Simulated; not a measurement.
# Relaxation around C on the Si site in Si₃N₄

C on the Si site in Si₃N₄, a crystal with space group P6₃/m: charge state −1, in a supercell of 126 atoms whose total spin moment was set to 1 μB. The atoms were relaxed with PBEsol.

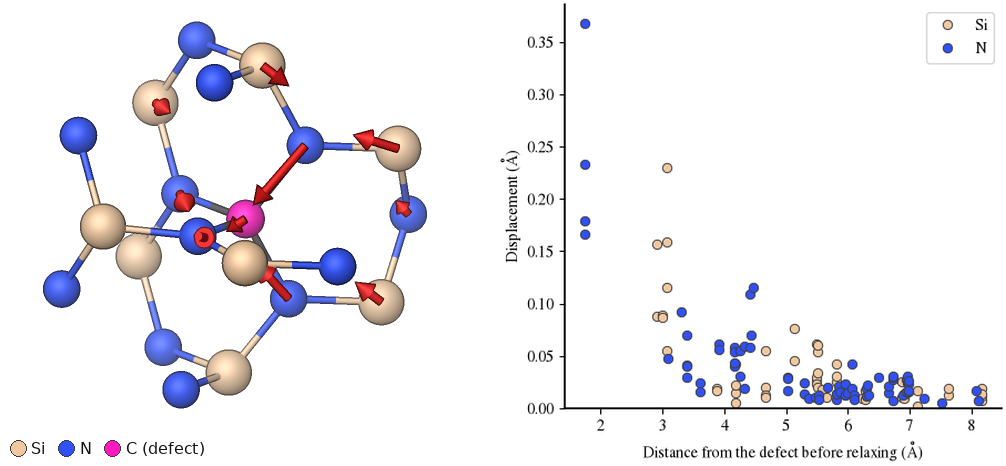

Left: the surroundings of the defect before relaxing, with arrows 4 times as long as the displacements. Right: how far each other atom moves.

The nearest neighbours of the C atom are four N. Their distance from it shrinks from 1.74 to 1.51 Å on average. C itself leaves the site's centre by 0.11 Å. The largest displacement of another atom is 0.37 Å; beyond 4.4 Å, half the shortest distance between a defect and its periodic image, no atom moves by more than 0.12 Å.

The run (relaxation of atoms, PBEsol, spin-polarised, Si53CN72, 126 atoms, charge -1, k-mesh 1×1×1, cutoff 420 eV) took 8.4 min on 8 threads of Arm Neoverse V2, shared host.
